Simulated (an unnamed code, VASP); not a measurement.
# Cross-check of GaN between VASP and the unnamed code

Wanted: the spread between two codes on one cell, functional and k mesh.

Main program and level: unnamed code; plane waves, with VASP 6.6.1 beside it; relaxation of cell and atoms at PBE and relaxation of cell and atoms at r2SCAN with rVV10.

The database entry behind the starting cell differs from later determinations by our own check (thin film, about 0.3 % long), so it need not match the best structure at ambient conditions.

## Step 1: Starting point

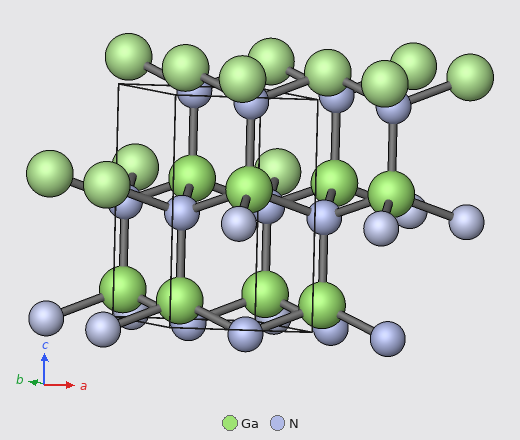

Start, viewed slightly off an axis; gallium green, nitrogen light blue. 2×2×1 cells are drawn. Some periodic images of atoms are drawn too.

Coordinates:

```cif
data_structure
_symmetry_space_group_name_H-M 'P 1'
_symmetry_Int_Tables_number 1
_cell_length_a 3.2289
_cell_length_b 3.2289
_cell_length_c 5.2586
_cell_angle_alpha 90.000
_cell_angle_beta 90.000
_cell_angle_gamma 120.000
_cell_volume 47.48
loop_
_atom_site_label
_atom_site_type_symbol
_atom_site_fract_x
_atom_site_fract_y
_atom_site_fract_z
_atom_site_occupancy
Ga1 Ga 0.33333 0.66667 0.09120 1
Ga2 Ga 0.66667 0.33333 0.59120 1
N3 N 0.33333 0.66667 0.46880 1
N4 N 0.66667 0.33333 0.96880 1
```

## Step 2: VASP: relaxation of cell and atoms, PBE

The relaxed volume is the usual yardstick between codes: its relative difference is about their pressure difference at one cell divided by the bulk modulus.

Lines of VASP's logs that name or quote its potential files are left out.

INCAR

```
SYSTEM = GaN
PREC = Accurate
ENCUT = 520
EDIFF = 1E-06
NELM = 100
ISMEAR = 0
SIGMA = 0.03
LREAL = .FALSE.
ALGO = Normal
GGA = PE
NBANDS = 24
LORBIT = 11
LWAVE = .FALSE.
LCHARG = .FALSE.
KPAR = 8
IBRION = 2
NSW = 50
ISIF = 3
EDIFFG = -0.006
```

POSCAR

```
GaN
1.0
    3.2288575044      0.0000000000      0.0000000000
   -1.6144287522      2.7962726240      0.0000000000
    0.0000000000      0.0000000000      5.2585578085
Ga N
2 2
Direct
    0.3333333333      0.6666666667      0.0912000000
    0.6666666667      0.3333333333      0.5912000000
    0.3333333333      0.6666666667      0.4688000000
    0.6666666667      0.3333333333      0.9688000000
```

KPOINTS

```
Automatic mesh
0
Gamma
8 8 4
0 0 0
```

PAW data sets: Ga_d and N (PBE family, release 64).

Started as:

```sh
> mpirun -np 8 vasp_std
```

Numbers of over 12 decimals in the logs are rounded to 6 here.

What it wrote:

```text
[banner, memory and clock lines left out]
running    8 mpi-ranks, on    1 nodes
 distrk:  each k-point on    1 cores,    8 groups
 distr:  one band on    1 cores,    1 groups

 POSCAR found type information on POSCAR GaN
 POSCAR found :  2 types and       4 ions
|                                                                             |
|           W    W    AA    RRRRR   N    N  II  N    N   GGGG   !!!           |
|           W    W   A  A   R    R  NN   N  II  NN   N  G    G  !!!           |
|           W    W  A    A  R    R  N N  N  II  N N  N  G       !!!           |
|           W WW W  AAAAAA  RRRRR   N  N N  II  N  N N  G  GGG   !            |
|           WW  WW  A    A  R   R   N   NN  II  N   NN  G    G                |
|           W    W  A    A  R    R  N    N  II  N    N   GGGG   !!!           |
|                                                                             |
|     For optimal performance we recommend to set                             |
|       NCORE = 2 up to number-of-cores-per-socket                            |
|     NCORE specifies how many cores store one orbital (NPAR=cpu/NCORE).      |
|     This setting can greatly improve the performance of VASP for DFT.       |
|     The default, NCORE=1 might be grossly inefficient on modern             |
|     multi-core architectures or massively parallel machines. Do your        |
|     Unfortunately you need to use the default for GW and RPA                |
|     calculations (for HF NCORE is supported but not extensively tested      |
|     yet).                                                                   |
|                                                                             |

 LDA part: xc-table for (Slater+PW92), standard interpolation
 POSCAR, INCAR and KPOINTS ok, starting setup
 FFT: planning ... GRIDC
 FFT: planning ... GRID_SOFT
 FFT: planning ... GRID
 WAVECAR not read
 entering main loop
       N       E                     dE             d eps       ncg     rms          rms(c)
DAV:   1     0.275825962934E+03    0.27583E+03   -0.18307E+04  1536   0.276E+03
DAV:   2     0.491319715515E+01   -0.27091E+03   -0.25804E+03  1632   0.523E+02
DAV:   3    -0.271931920267E+02   -0.32106E+02   -0.31856E+02  1688   0.143E+02
DAV:   4    -0.282090982688E+02   -0.10159E+01   -0.10142E+01  1888   0.289E+01
DAV:   5    -0.282242345953E+02   -0.15136E-01   -0.15134E-01  1672   0.314E+00    0.108E+01
DAV:   6    -0.242315958014E+02    0.39926E+01   -0.12761E+01  2432   0.515E+01    0.308E+00
DAV:   7    -0.243367528760E+02   -0.10516E+00   -0.14944E+00  1544   0.100E+01    0.268E+00
DAV:   8    -0.243330946468E+02    0.36582E-02   -0.19533E-01  2368   0.596E+00    0.790E-01
DAV:   9    -0.243168046468E+02    0.16290E-01   -0.68679E-02  2448   0.428E+00    0.360E-01
DAV:  10    -0.243175486449E+02   -0.74400E-03   -0.46119E-03  1600   0.559E-01    0.710E-02
DAV:  11    -0.243174500009E+02    0.98644E-04   -0.11577E-03  2128   0.613E-01    0.498E-02
DAV:  12    -0.243174599306E+02   -0.99297E-05   -0.12088E-04  1536   0.784E-02    0.492E-02
DAV:  13    -0.243174604249E+02   -0.49437E-06   -0.24999E-06  1608   0.126E-02
   1 F= -.24317460E+02 E0= -.24317460E+02  d E =-.243175E+02
[... from here on, the cycles between the ionic steps are left out ...]
   2 F= -.24318913E+02 E0= -.24318913E+02  d E =-.145267E-02
   3 F= -.24319641E+02 E0= -.24319641E+02  d E =-.218103E-02
   4 F= -.24319638E+02 E0= -.24319638E+02  d E =-.217713E-02
   5 F= -.24319646E+02 E0= -.24319646E+02  d E =-.831192E-05
   6 F= -.24319664E+02 E0= -.24319664E+02  d E =-.268097E-04
   7 F= -.24319660E+02 E0= -.24319660E+02  d E =-.224233E-04
   8 F= -.24319664E+02 E0= -.24319664E+02  d E =-.265238E-04
   9 F= -.24319664E+02 E0= -.24319664E+02  d E =-.261327E-04
  10 F= -.24319664E+02 E0= -.24319664E+02  d E =-.262182E-04
  11 F= -.24319679E+02 E0= -.24319679E+02  d E =-.148761E-04
 trial-energy change:   -0.000015  1 .order    0.000001   -0.000048    0.000051
 step:   0.6019(harm=  0.4206)  dis= 0.00025  next Energy=   -24.319686 (dE=-0.223E-04)
 bond charge predicted
       N       E                     dE             d eps       ncg     rms          rms(c)
DAV:   1    -0.243197050831E+02   -0.26046E-04   -0.53372E-04  1968   0.410E-01    0.323E-02
DAV:   2    -0.243196861515E+02    0.18932E-04   -0.64520E-05  1896   0.160E-01    0.150E-02
DAV:   3    -0.243196805027E+02    0.56488E-05   -0.10675E-05  2176   0.712E-02    0.350E-03
DAV:   4    -0.243196800095E+02    0.49327E-06   -0.37951E-06  1248   0.165E-02
  12 F= -.24319680E+02 E0= -.24319680E+02  d E =-.162352E-04
 curvature:  -0.18 expect dE=-0.158E-05 dE for cont linesearch -0.157E-06
 trial: gam= 0.03441 g(F)=  0.454E-05 g(S)=  0.444E-05 ort = 0.707E-05 (trialstep = 0.814E+00)
 search vector abs. value=  0.954E-05
 reached required accuracy - stopping structural energy minimisation
```

From OUTCAR (step 2):

```text
ion  position               nearest neighbor table
   1  0.333  0.667  0.091-   4 1.97   4 1.97   4 1.97   3 1.99
   2  0.667  0.333  0.591-   3 1.97   3 1.97   3 1.97   4 1.99
   3  0.333  0.667  0.469-   2 1.97   2 1.97   2 1.97   1 1.99
   4  0.667  0.333  0.969-   1 1.97   1 1.97   1 1.97   2 1.99

  LATTYP: Found a hexagonal cell.
 ALAT       =     3.2288575044
 C/A-ratio  =     1.6286125360

 Subroutine GETGRP returns: Found 12 space group operations
 (whereof  6 operations were pure point group operations)

The static configuration has the point symmetry C_3v.
 The point group associated with its full space group is C_6v.

 Found     30 irreducible k-points:

   k-points           NKPTS =     30   k-points in BZ     NKDIM =     30   number of bands    NBANDS=     24

   dimension x,y,z NGX =    24 NGY =   24 NGZ =   40
   dimension x,y,z NGXF=    48 NGYF=   48 NGZF=   80

   ENCUT  =  520.0 eV  38.22 Ry    6.18 a.u.   6.00  6.00  9.78*2*pi/ulx,y,z

   NELECT =      36.0000    total number of electrons

 k-points in reciprocal lattice and weights: Automatic mesh
   0.00000000  0.00000000  0.00000000       0.004
   0.12500000  0.00000000  0.00000000       0.023
   0.25000000  0.00000000  0.00000000       0.023
   0.37500000 -0.00000000  0.00000000       0.023
   0.50000000  0.00000000  0.00000000       0.012
   0.12500000  0.12500000  0.00000000       0.023
   0.25000000  0.12500000  0.00000000       0.047
   0.37500000  0.12500000  0.00000000       0.047
   0.25000000  0.25000000  0.00000000       0.023
[...]
0.25000000  0.25000000  0.50000000       0.023
   0.37500000  0.25000000  0.50000000       0.023

 average (electrostatic) potential at core
       1 -63.8151       2 -63.8151       3 -62.3484       4 -62.3484

 E-fermi :   5.1541

 k-point     1 :       0.0000    0.0000    0.0000
  band No.  band energies     occupation
    ...
     14       4.0091      2.00000
     15       4.0091      2.00000
     16       4.9714      2.00000
     17       5.0050      2.00000
     18       5.0050      2.00000
     19       6.7188      0.00000
     20       9.0618      0.00000
     21      14.0271      0.00000
     22      14.7233      0.00000
     23      14.7233      0.00000
    ...

 k-point     2 :       0.1250    0.0000    0.0000
  band No.  band energies     occupation
    ...
     14       2.9706      2.00000
     15       3.7121      2.00000
     16       3.8288      2.00000
     17       4.8214      2.00000
     18       4.8706      2.00000
     19       7.7900      0.00000
     20       9.9166      0.00000
     21      13.4937      0.00000
     22      13.9844      0.00000
     23      15.0860      0.00000
    ...

 k-point     3 :       0.2500    0.0000    0.0000
  band No.  band energies     occupation
    ...
     14       1.1241      2.00000
     15       2.1520      2.00000
     16       3.0969      2.00000
     17       4.3270      2.00000
     18       4.5254      2.00000
     19       9.1122      0.00000
     20      10.7557      0.00000
     21      12.2632      0.00000
     22      13.3816      0.00000
     23      14.9471      0.00000
    ...

  Total       -0.0015157     -0.0015157      0.0190710      0.0000000      0.0000000      0.0000000
  in kB       -0.0516224     -0.0516224      0.6495115      0.0000000      0.0000000      0.0000000
  external PRESSURE =       0.1820889 kB  Pullay stress =       0.0000000 kB

  energy-cutoff  :      520.00
  volume of cell :       47.04
      direct lattice vectors                 reciprocal lattice vectors
     3.218934906 -0.000000000 -0.000000000     0.310661765  0.179360654  0.000000000
    -1.609467453  2.787679402  0.000000000    -0.000000000  0.358721308 -0.000000000
    -0.000000000  0.000000000  5.242537107     0.000000000 -0.000000000  0.190747338

 POSITION                                       TOTAL-FORCE (eV/Angst)
 -----------------------------------------------------------------------------------
     -0.00000      1.85845      0.48014        -0.000000      0.000000      0.004853
      1.60947      0.92923      3.10141        -0.000000      0.000000      0.004853
     -0.00000      1.85845      2.45568         0.000000     -0.000000     -0.004853
      1.60947      0.92923      5.07695         0.000000     -0.000000     -0.004853
 -----------------------------------------------------------------------------------
    total drift:                               -0.000001     -0.000001      0.003567

  FREE ENERGIE OF THE ION-ELECTRON SYSTEM (eV)
  ---------------------------------------------------
  free  energy   TOTEN  =       -24.3196800095 eV

  energy  without entropy=      -24.3196800095  energy(sigma->0) =      -24.31968001

 reached required accuracy - stopping structural energy minimisation

 total charge
# of ion       s       p       d       tot
------------------------------------------
    1        0.783   0.863  10.162  11.808
    2        0.783   0.863  10.162  11.808
    3        1.225   2.499   0.000   3.724
    4        1.225   2.499   0.000   3.724
--------------------------------------------------
tot          4.016   6.725  20.324  31.065

[... 3 further parts left out ...]
```

## Step 3: unnamed code: relaxation of cell and atoms, PBE

The unnamed code runs on its default PAW (the set named soft_2) files.

The same cell, functional, mesh and smearing now go to the unnamed code, which takes its cutoff from its data sets.

input.yaml

```yaml
crystal:
  lattice:
    - [3.2288575044, 0.0, 0.0]
    - [-1.6144287522, 2.796272624, 0.0]
    - [0.0, 0.0, 5.2585578085]
  atoms:
    - { symbol: Ga, position: [0.3333333333, 0.6666666667, 0.0912] }
    - { symbol: Ga, position: [0.6666666667, 0.3333333333, 0.5912] }
    - { symbol: "N", position: [0.3333333333, 0.6666666667, 0.4688] }
    - { symbol: "N", position: [0.6666666667, 0.3333333333, 0.9688] }
hamiltonian:
  xc: pbe
  pseudopotentials: { kind: paw }
kpoints:
  mp_grid: { grid: [8, 8, 4] }
scf:
  occupations: { method: gaussian, width: 0.03 }
relax:
  f_tol: 0.01
  max_steps: 60
  cell: { stress_tol: 0.05 }
output:
  forces: true
  stress: true
```

Started as:

```sh
> dft run input.yaml --threads 4 --pin off --max-ram 9216MiB --backend cpu --events-out ev --progress --plain --runs-dir out
```

What it wrote:

```text
Engine: dft, x86_64-unknown-linux-gnu
Pseudopotentials: kind: paw
Pseudopotential: Ga, paw, valence charge 13, recommended cutoff 420 eV (normal), Ga.paw
Pseudopotential: N, paw, valence charge 5, recommended cutoff 420 eV (normal), N.paw
Functional definition: PBE
  parameter kappa = 0.804
  parameter beta = 0.066725
  exchange = pbe_x(kappa = kappa, mu = beta*pi^2/3)
  correlation = pbe_c(beta = beta)
Crystal: 4 atoms, lattice volume = 47.478 Å³
Basis set: ecut = 420 eV, 941 PW (Γ), exchange–correlation on 48×48×72 points (8 copies of the dense FFT grid, shifted against one another)
Bands: 22, of which v1, the nominal top of the filled ones, is band 18 counted from 1 (17 counted from 0)
Symmetry: 12 space group operations
Space group: P63mc (ITA 186), of the structure as read, at distance tolerance 3.6e-5 Å
k-points: 30 of 256 (time reversal used)
Non-local potential: Ga, projectors of the file, l = 0: 2, l = 1: 2, l = 2: 3, l = 3: 1
Non-local potential: N, projectors of the file, l = 0: 2, l = 1: 2, l = 2: 1
PAW form: soft (Blöchl's): semilocal exchange-correlation on the pseudo side does not see the compensation charge
PAW one-centre angular grid: Ga, 590 points (default); XC on 64 Gauss nodes
PAW one-centre angular grid: N, 110 points (default); XC on 64 Gauss nodes
Initial density: superposition of atomic densities (neutral atoms: chi_scale 0, normalization atom), corrected by the library's trained network
Initial wavefunctions: pseudopotential atomic-orbital guess
Functional: x = pbe(κ = 0.804, μ = 0.219515), c = pbe(β = 0.066725)
SCF iter   1: F=—  HF=-8335.833751 eV  |F-HF|=—  |Δ(HF+E_count)|=         —  Δρ=8.80e-4  dr2=2.54e-4  ethr=1.77e-3  ⟨swp⟩=5.3  Hψ=2656  notcnv=0
preconditioner: auto → Resta (q_TF=auto, 2.605 Å⁻¹)  ε∞=4.9  [insulator: Δε(μ)=1.647 eV  Ē_g=16.315 eV  σ=0.030 eV  W_gap=1.00  n_scr=22 (ndim 8)  ℏωp=32.3 eV  f_vac=0.010  D(μ)=0.00/eV (n_scr^D=0)  ε∞_Penn≈4.9]
SCF iter   2: F=—  HF=-8335.834235 eV  |F-HF|=—  |Δ(HF+E_count)|=   4.84e-4  Δρ=3.93e-4  dr2=3.06e-5  ethr=7.06e-7  ⟨swp⟩=2.0  Hψ=1441  notcnv=0
SCF iter   3: F=—  HF=-8335.834318 eV  |F-HF|=—  |Δ(HF+E_count)|=   8.23e-5  Δρ=1.93e-4  dr2=8.57e-6  ethr=8.51e-8  ⟨swp⟩=2.0  Hψ=1125  notcnv=0
SCF iter   4: F=—  HF=-8335.834349 eV  |F-HF|=—  |Δ(HF+E_count)|=   3.17e-5  Δρ=6.20e-5  dr2=1.42e-6  ethr=2.38e-8  ⟨swp⟩=2.0  Hψ=1178  notcnv=0
SCF iter   5: F=—  HF=-8335.834353 eV  |F-HF|=—  |Δ(HF+E_count)|=   3.29e-6  Δρ=2.14e-5  dr2=1.17e-7  ethr=3.94e-9  ⟨swp⟩=2.0  Hψ=1198  notcnv=0
SCF iter   6: F=-8335.834353 eV  HF=-8335.834353 eV  |F-HF|=3.19e-9  |Δ(HF+E_count)|=   3.08e-7  Δρ=4.39e-6  dr2=7.59e-9  ethr=2.78e-10  ⟨swp⟩=4.0  Hψ=2331  notcnv=0
SCF 1 converged in 6 iterations: F = -8335.834353 eV  dr2 = 7.59e-9
  greatest PAW one-centre occupation: 0.995 electrons in one spin orbital (limit 2), on the Ga atom at site 0 (counted from 0), in its partial waves of l = 2
relax step   1: F+E_penalty+E_count = -8335.83435288 eV  Δ(F+E_penalty+E_count) = +0.000e0 eV  max|allowed force component| = 4.347e-2 eV/Å  Δτ_max = 0.0000 Å  P = -1.596 GPa  Ω = 47.478 Å³  (6 SCF iters, dr2 threshold 1.00e-7 eV, accepted)
[...]
relax step   2: F+E_penalty+E_count = -8335.83714535 eV  Δ(F+E_penalty+E_count) = -2.792e-3 eV  max|allowed force component| = 3.060e-2 eV/Å  Δτ_max = 0.0009 Å  P = -0.624 GPa  Ω = 47.210 Å³  energy of the carried Pulay correction = +8.237e-4 eV  (5 SCF iters, dr2 threshold 4.00e-7 eV, accepted)
[...]
relax step   3: F+E_penalty+E_count = -8335.83810281 eV  Δ(F+E_penalty+E_count) = -9.575e-4 eV  max|allowed force component| = 1.123e-2 eV/Å  Δτ_max = 0.0008 Å  P = +0.031 GPa  Ω = 47.032 Å³  energy of the carried Pulay correction = +1.370e-3 eV  (5 SCF iters, dr2 threshold 4.00e-7 eV, accepted)
[...]
relax step   4: F+E_penalty+E_count = -8335.83808991 eV  Δ(F+E_penalty+E_count) = +1.290e-5 eV  max|allowed force component| = 1.540e-3 eV/Å  Δτ_max = 0.0007 Å  P = -0.001 GPa  Ω = 47.040 Å³  energy of the carried Pulay correction = +1.345e-3 eV  (5 SCF iters, dr2 threshold 7.88e-9 eV, accepted)
[...]
relax step   5: F+E_penalty+E_count = -8335.83682024 eV  Δ(F+E_penalty+E_count) = +1.270e-3 eV  max|allowed force component| = 1.625e-3 eV/Å  Δτ_max = 0.0000 Å  P = -0.037 GPa  Ω = 47.040 Å³  stress off target by 5.37e-2 GPa  SCF on the basis re-selected at this cell (its energy is not comparable with the rows above)  (6 SCF iters)
[...]
relax step   6: F+E_penalty+E_count = -8335.83685232 eV  Δ(F+E_penalty+E_count) = -3.208e-5 eV  max|allowed force component| = 6.803e-5 eV/Å  Δτ_max = 0.0001 Å  P = -0.000 GPa  Ω = 47.031 Å³  energy of the carried Pulay correction = +3.019e-5 eV  (4 SCF iters, dr2 threshold 7.20e-9 eV, accepted)
[...]
relax step   7: F+E_penalty+E_count = -8335.83679689 eV  Δ(F+E_penalty+E_count) = +5.543e-5 eV  max|allowed force component| = 6.361e-5 eV/Å  Δτ_max = 0.0000 Å  P = -0.001 GPa  Ω = 47.031 Å³  stress off target by 1.36e-3 GPa  SCF on the basis re-selected at this cell (its energy is not comparable with the rows above)  (4 SCF iters)
basis re-selected at this cell: Δ(F+E_penalty+E_count) = +5.543e-5 eV, ΔP = -0.000 GPa vs the last step (what re-selecting the basis moved, of the pressure what is left beyond the Pulay correction that the steps carried, after the strain that the cell walked since its last selection, with what the two solves' SCF thresholds leave and, on support functions, any second-order correction that the steps lacked; it is no m [...]
SCF converged after 4 iterations
Free energy (F): -8335.836797 eV
Harris-Foulkes:  -8335.836797 eV  (|F-HF|=1.46e-11)
Internal energy: -8335.836797 eV  (E = F + TS)
E sigma→0 (E₀):  -8335.836797 eV
Fermi energy:    10.117378 eV
--- Per-component energies (eV) ---
  E_band       = -24.071208
  E_kinetic    = 492.191208
  E_local      = -3949.618795  (includes V_loc(G=0)·N_el)
  E_nonlocal   = 948.672682
  E_hartree    = 1813.643885
  E_xc         = -256.802700
  E_vxc        = -267.225309  (∫ρ·V_xc dr)
  E_paw        = -4240.960355  (= ΣΔE_a)
  E_vpaw       = -875.378880  (= ΣTr[D̂ρ^β])
  E_aug_tail   = 0.000157  (compensation charges beyond the density's cutoff)
  E_ewald      = -3142.962880
  E_smearing   = -0.000000  (= −TS)
  E_closure    = -0.000000  (closes the sum)
  Σ components = -8335.836797   (vs F -8335.836797, Δ=0.00e0)
--- Forces (eV/Å), atoms counted from 1 ---
  atom   1  Ga    -0.00000000     0.00000000     0.00006300
  atom   2  Ga     0.00000000    -0.00000000     0.00006300
  atom   3  N      0.00000000     0.00000000    -0.00006423
  atom   4  N     -0.00000000    -0.00000000    -0.00006423
  max |Σ_I F_I| component: 2.46e-6 eV/Å
--- Stress (GPa, compression-positive) ---
       -0.001362      -0.000000       0.000000
        0.000000      -0.001362       0.000000
        0.000000       0.000000       0.000412
  P = ⅓ Tr σ = -0.0008 GPa (-0.008 kbar)
--- Relaxed structure (5 steps of the walk, 5 accepted, 2 SCFs on fresh bases) ---
  F+E_penalty+E_count = -8335.83679689 eV   max|allowed force component| = 6.361e-5 eV/Å   (the final SCF, on the basis selected at the relaxed cell)
  cell:  # Å, volume = 47.0305 Å³
    - [3.218419, 0.0, 0]
    - [-1.609210, 2.787233, -3.2226521962145383e-19]
    - [0, -6.060390079637683e-19, 5.242805]
  atoms:
    - { symbol: Ga, position: [0.333333, 0.666667, 0.091631] }
    - { symbol: Ga, position: [0.666667, 0.333333, 0.591631] }
    - { symbol: N, position: [0.333333, 0.666667, 0.468369] }
    - { symbol: N, position: [0.666667, 0.333333, 0.968369] }
```

Wall time 4.1 s (4 threads of Intel Xeon Platinum 8488C (Sapphire Rapids), shared host); peak memory 0.43 GiB; 14 s of CPU time.

## Step 4: Side by side

Known differences besides the PAW data sets themselves: both relaxations stop at a tolerance, which leaves soft axes loose, and VASP keeps its plane-wave basis; the cutoff is 420 eV in the unnamed code and 520 eV in VASP; VASP leaves aspherical gradient terms in its spheres out (LASPH is not set), the unnamed code keeps them; the unnamed code adds a Pulay correction to the stress that steers its cell, VASP none. Total energies have different zeros and are not compared.

Both answers:

```tsv
quantity	unnamed code	VASP	difference
volume (Å³)	47.03	47.04	-0.03 %
edge a after relaxation, in the typed setting (Å)	3.218	3.219	-0.02 %
edge c after relaxation, in the typed setting (Å)	5.243	5.242	+0.01 %
```

The walks stopped with 0.00 GPa left in the unnamed code and 0.02 GPa in VASP; each walk ends within a tolerance, so the volume difference is uncertain by about these residues over the bulk modulus, most in soft cells.

[end of part 1 of 2]

[Lines on the potential files, build, host, timing and source positions are cut from VASP's logs without a mark.]

[Logs are printed without paths, hosts, clocks, repeated set-up lines and the standing remarks that a program may print on its own settings, such as how far it seeks lower states.]

[Hosts, paths, dates, database ids (printed as entryN), source tags and the programs' standing remarks are cut or masked in the printed files.]
